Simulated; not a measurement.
## Single-point calculation of NiTe

- system: NiTe (P6₃/mmc, 4 atoms in the cell)
- method: DFT LDA, scalar-relativistic, plane waves, PAW, no spin polarisation

The structure derives from an entry of the Crystallography Open Database. Figures and captions count atoms from 1; the log counts them from 0 in places.

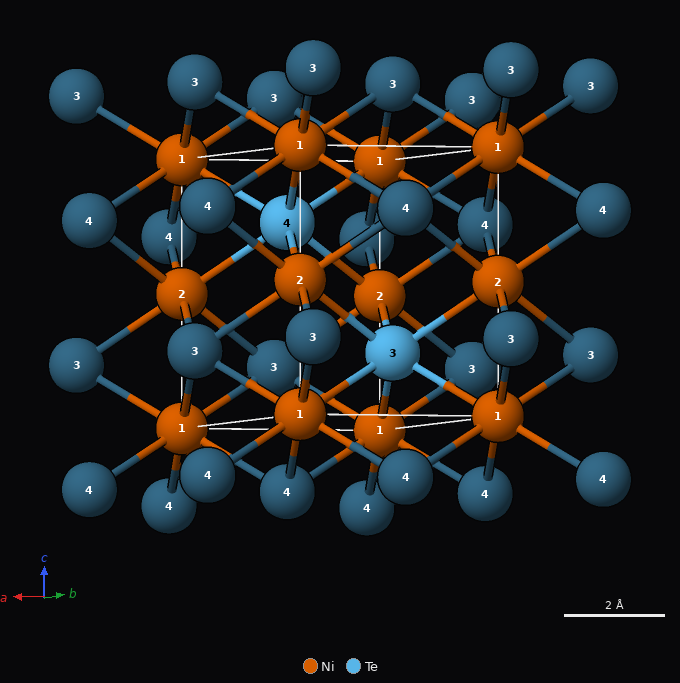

Figure 1. The structure as given in the input (ball-and-stick view of the cell of the calculation, seen at an oblique angle; neighbours outside the cell are drawn fainter; atoms are numbered from 1 in the order of the input).

### Input
```yaml
crystal:
  lattice:
    - [3.9855243967, 0.0, 0.0]
    - [-1.9927621984, 3.4515653749, 0.0]
    - [0.0, 0.0, 5.4075595014]
  atoms:
    - { symbol: Ni, position: [0.0, 0.0, 0.0] }
    - { symbol: Ni, position: [0.0, 0.0, 0.5] }
    - { symbol: Te, position: [0.3333333333, 0.6666666667, 0.25] }
    - { symbol: Te, position: [0.6666666667, 0.3333333333, 0.75] }
basis:
  ecutwfc: 520.0
kpoints:
  mp_grid: { grid: [15, 15, 10] }
hamiltonian:
  xc: lda
  pseudopotentials: { kind: paw }
scf:
  occupations: { method: gaussian, width: 0.15 }
output:
  forces: true
  stress: true
  eigenvalues: true
```

Run on 4 threads of Arm Neoverse N1, 98 GiB of memory available, shared host.

Run as:
```bash
dft run input.yaml --threads 4 --pin off --max-ram 8192MiB --backend cpu --events-out ev --progress --plain --runs-dir out
```

### What the program printed
```
Engine: dft, aarch64-unknown-linux-gnu
Pseudopotentials: kind: paw
Pseudopotential: Ni, paw, valence charge 18, recommended cutoff 420 eV (normal), Ni.paw
Pseudopotential: Te, paw, valence charge 16, recommended cutoff 420 eV (normal), Te.paw
Functional definition: SPW92
  exchange = slater_x
  correlation = pw_c
Crystal: 4 atoms, lattice volume = 74.388 Å³
Basis set: ecut = 520 eV, 2043 PW (Γ)
Bands: 41, of which v1, the nominal top of the filled ones, is band 34 counted from 1 (33 counted from 0)
Symmetry: 24 space group operations
Space group: P63/mmc (ITA 194), of the structure as read, at distance tolerance 4.2e-5 Å
k-points: 162 of 2250
Non-local potential: Ni, projectors of the file, l = 0: 3, l = 1: 2, l = 2: 3, l = 3: 1
Non-local potential: Te, projectors of the file, l = 0: 2, l = 1: 2, l = 2: 2, l = 3: 2
PAW form: soft (Blöchl's): semilocal exchange-correlation on the pseudo side does not see the compensation charge
PAW frozen core: Ni, regenerated for the run's functional, and the local potential with it (the file was generated under x = pbe(κ = 0.804, μ = 0.2195149727645171), c = pbe(β = 0.06672455060314922))
PAW frozen core: Te, regenerated for the run's functional, and the local potential with it (the file was generated under x = pbe(κ = 0.804, μ = 0.2195149727645171), c = pbe(β = 0.06672455060314922))
PAW one-centre angular grid: Ni, 590 points (default); XC on 64 Gauss nodes
PAW one-centre angular grid: Te, 590 points (default); XC on 64 Gauss nodes
Initial density: superposition of atomic densities (neutral atoms: chi_scale 0, normalization atom), corrected by the library's trained network
Initial wavefunctions: pseudopotential atomic-orbital guess
Functional: x = slater, c = lda
SCF iter   1: F=—  HF=-25201.944156 eV  |F-HF|=—  |Δ(HF+E_count)|=         —  Δρ=1.44e-2  dr2=6.92e-2  ethr=1.77e-3  ⟨swp⟩=6.7  Hψ=26415  notcnv=0
preconditioner: auto → LDOS  [metal: Δε(μ)=0.004 eV  Ē_g=7.903 eV  σ=0.150 eV  W_gap=0.01  n_scr=22 (ndim 8)  ℏωp=24.4 eV  f_vac=0.012  D(μ)=2.63/eV (n_scr^D=22)  β→1.0]
SCF iter   2: F=—  HF=-25201.949816 eV  |F-HF|=—  |Δ(HF+E_count)|=   5.66e-3  Δρ=1.48e-2  dr2=8.39e-2  ethr=1.02e-4  ⟨swp⟩=2.0  Hψ=14307  notcnv=0  defer=265
SCF iter   3: F=—  HF=-25201.932357 eV  |F-HF|=—  |Δ(HF+E_count)|=   1.75e-2  Δρ=6.77e-3  dr2=2.20e-2  ethr=1.02e-4  ⟨swp⟩=2.2  Hψ=12503  notcnv=0  defer=265
SCF iter   4: F=—  HF=-25201.930556 eV  |F-HF|=—  |Δ(HF+E_count)|=   1.80e-3  Δρ=3.76e-3  dr2=6.52e-3  ethr=3.24e-5  ⟨swp⟩=1.0  Hψ=6375  notcnv=0  defer=265
SCF iter   5: F=—  HF=-25201.929630 eV  |F-HF|=—  |Δ(HF+E_count)|=   9.26e-4  Δρ=6.22e-4  dr2=1.99e-4  ethr=9.58e-6  ⟨swp⟩=2.0  Hψ=7570  notcnv=0  defer=265
SCF iter   6: F=—  HF=-25201.929599 eV  |F-HF|=—  |Δ(HF+E_count)|=   3.10e-5  Δρ=3.77e-5  dr2=5.27e-7  ethr=2.92e-7  ⟨swp⟩=2.0  Hψ=10089  notcnv=0  defer=265
SCF iter   7: F=—  HF=-25201.929609 eV  |F-HF|=—  |Δ(HF+E_count)|=   1.01e-5  Δρ=6.43e-6  dr2=9.98e-9  ethr=1.47e-10  ⟨swp⟩=10.1  Hψ=36749  notcnv=0
SCF iter   8: F=-25201.929609 eV  HF=-25201.929609 eV  |F-HF|=4.73e-11  |Δ(HF+E_count)|=   3.07e-9  Δρ=1.16e-6  dr2=3.52e-10  ethr=1.47e-11  ⟨swp⟩=2.1  Hψ=19395  notcnv=0
SCF 1 converged in 8 iterations: F = -25201.929609 eV  dr2 = 3.52e-10
  greatest PAW one-centre occupation: 1.002 electrons in one spin orbital (limit 2), on the Ni atom at site 1 (counted from 0), in its partial waves of l = 1
```

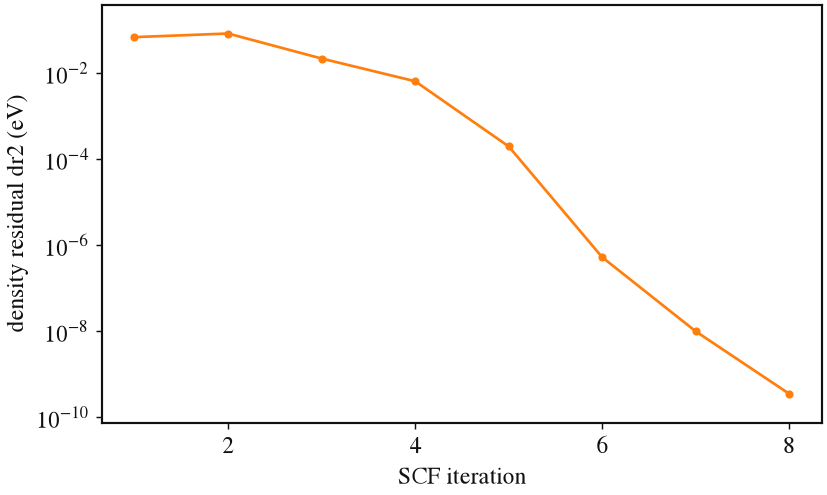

Figure 2. Convergence of the self-consistent field: density residual dr2 against the SCF iteration. The residual falls almost steadily, with no more than small rises.

```
SCF converged after 8 iterations
Free energy (F): -25201.929609 eV
Harris-Foulkes:  -25201.929609 eV  (|F-HF|=4.73e-11)
Internal energy: -25201.900400 eV  (E = F + TS)
E sigma→0 (E₀):  -25201.915004 eV
Entropy (-TS):   -0.029209 eV (-7.302 meV/atom)
Fermi energy:    14.133990 eV
--- Per-component energies (eV) ---
  E_band       = -1076.891281
  E_kinetic    = 936.626849
  E_local      = -10422.071007  (includes V_loc(G=0)·N_el)
  E_nonlocal   = 681.913802
  E_hartree    = 4998.415809
  E_xc         = -417.037424
  E_vxc        = -429.003168  (∫ρ·V_xc dr)
  E_paw        = -12159.936045  (= ΣΔE_a)
  E_vpaw       = -1841.189592  (= ΣTr[D̂ρ^β])
  E_aug_tail   = 0.000389  (compensation charges beyond the density's cutoff)
  E_ewald      = -8822.038337
  E_core_change = 2.225563  (= ΣΔE_core)
  E_smearing   = -0.029209  (= −TS)
  E_closure    = -0.000000  (closes the sum)
  Σ components = -25201.929609   (vs F -25201.929609, Δ=0.00e0)
--- Forces (eV/Å), atoms counted from 1 ---
  atom   1  Ni    -0.00000000     0.00000000     0.00000000
  atom   2  Ni     0.00000000     0.00000000     0.00000000
  atom   3  Te    -0.00000000     0.00000000     0.00000000
  atom   4  Te     0.00000000     0.00000000     0.00000000
  max |Σ_I F_I| component: 2.31e-18 eV/Å
--- Stress (GPa, compression-positive) ---
       -6.973111      -0.000000       0.000000
       -0.000000      -6.973111       0.000000
        0.000000       0.000000      -9.862147
  P = ⅓ Tr σ = -7.9361 GPa (-79.361 kbar)
--- Band table (eV; the first three rows and the last of 162) ---
  k-point 0: bands = ["-88.1073", "-88.1035", "-48.9771", "-48.9771", "-48.9728", "-48.9728", "-48.9439", "-48.8953", "-23.3075", "-23.3075", "-23.3004", "-23.2983", "-23.2898", "-23.2898", "-23.2889", "-23.2889", "-23.2885", "-23.2885", "-0.0002", "2.9722", "7.3397", "9.9538", "9.9538", "11.3102", "11.8586", "11.8586", "12.1468", "12.1468", "12.8711", "12.8711", "13.1926", "13.1926", "13.8875", "15.3383", "15.4906", "15.4906", "16.4094", "17.4716", "19.3989", "19.3989", "21.4436"]
  k-point 1: bands = ["-88.1072", "-88.1036", "-48.9770", "-48.9770", "-48.9729", "-48.9729", "-48.9427", "-48.8965", "-23.3072", "-23.3072", "-23.3003", "-23.2984", "-23.2914", "-23.2914", "-23.2884", "-23.2884", "-23.2878", "-23.2878", "0.0447", "2.8251", "7.5521", "9.9861", "9.9861", "11.3360", "11.8772", "11.8772", "12.0143", "12.0143", "12.7647", "12.7647", "13.4183", "13.4183", "13.8063", "15.0092", "15.4727", "15.4727", "16.5168", "17.6776", "19.3481", "19.3481", "21.1520"]
  k-point 2: bands = ["-88.1069", "-88.1038", "-48.9767", "-48.9767", "-48.9732", "-48.9732", "-48.9393", "-48.9000", "-23.3064", "-23.3064", "-23.3002", "-23.2985", "-23.2937", "-23.2937", "-23.2880", "-23.2880", "-23.2867", "-23.2867", "0.1787", "2.4565", "8.1130", "10.0822", "10.0822", "11.3997", "11.7129", "11.7129", "11.9316", "11.9316", "12.6433", "12.6433", "13.5951", "13.8015", "13.8015", "14.2897", "15.4153", "15.4153", "16.8107", "18.0474", "19.2388", "19.2388", "20.5919"]
  k-point 161: bands = ["-88.1054", "-88.1054", "-48.9752", "-48.9752", "-48.9752", "-48.9752", "-48.9196", "-48.9196", "-23.3052", "-23.3052", "-23.2999", "-23.2999", "-23.2910", "-23.2910", "-23.2860", "-23.2860", "-23.2860", "-23.2860", "2.3759", "2.3759", "8.1675", "8.1675", "8.4796", "8.4796", "11.1028", "11.1028", "12.2921", "12.2921", "12.3597", "12.3597", "12.7071", "12.7071", "12.8808", "12.8808", "16.1302", "16.1302", "19.5573", "19.5573", "19.8524", "19.8524", "21.7023"]
```

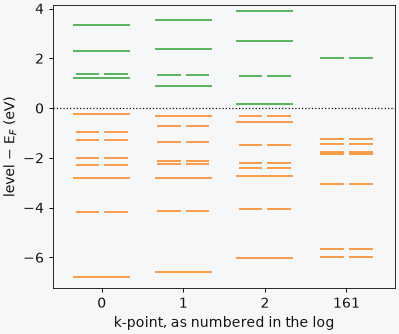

Figure 3. Kohn–Sham levels near the Fermi level (dotted) at the few k-points that the log prints; levels within 0.02 eV of each other stand side by side. The system is metallic on the full mesh.

### Key numbers

- outcome: converged
- space group (tolerance 0.01 Å): P6₃/mmc (194)
- electrons treated: 68
- free energy: −25201.9296 eV
- Fermi energy: 14.134 eV
- gap on the k-point mesh: none (metallic)
- pressure: −7.94 GPa
- largest force (length of the vector): under 0.001 eV/Å
- wall time: 26 s (CPU time 99 s)
- peak memory: 0.74 GiB

### Notes

The run has no spin polarisation, so a magnetic state may lie lower. The cell is under a tension of 7.9 GPa at this level, so it is not at its equilibrium volume.
